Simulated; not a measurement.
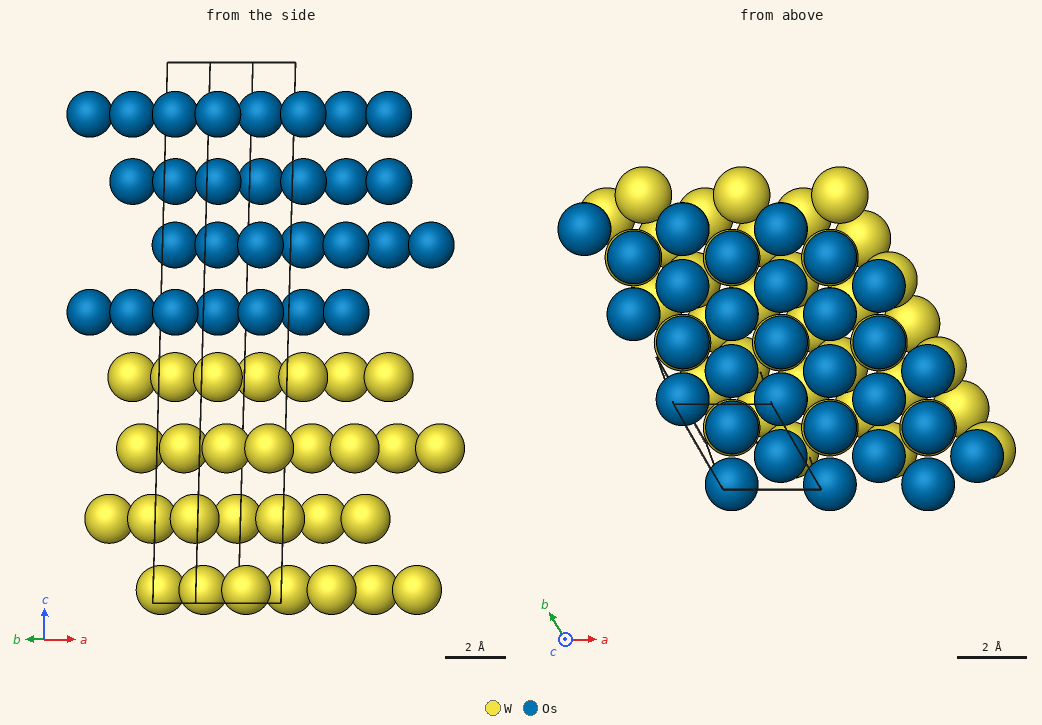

A spheres-only picture of a periodic stack of two materials, seen from the side and from above; the box is the simulation cell in a reduced setting, and 3×3 cells are drawn in the plane (a layer on the cell's face shows at both ends).

### Which materials form the stack, and in what orientation?

W (1 1 1) (Fm-3m, 4 atoms) and Os (1 1 1) (Fm-3m, 4 atoms).

### Give the in-plane cell and the period of the stack.

The in-plane vectors are 2.85 and 2.85 Å long, those of W, to which Os is strained; the stack repeats after 18.1 Å.

The atoms and the stacking vector were relaxed with DFT PBE, scalar-relativistic, plane waves, PAW, the in-plane cell held. The two parents, named as they started, are listed structures, not always the stable forms, and thin layers can change their stacking on relaxation.

Run time: the PBE cell relaxation behind this (8 atoms in its input) took 19 min of wall time on one thread of AMD EPYC (Zen 3), with a peak memory of 0.83 GiB. The host was shared, and the program was a development build.
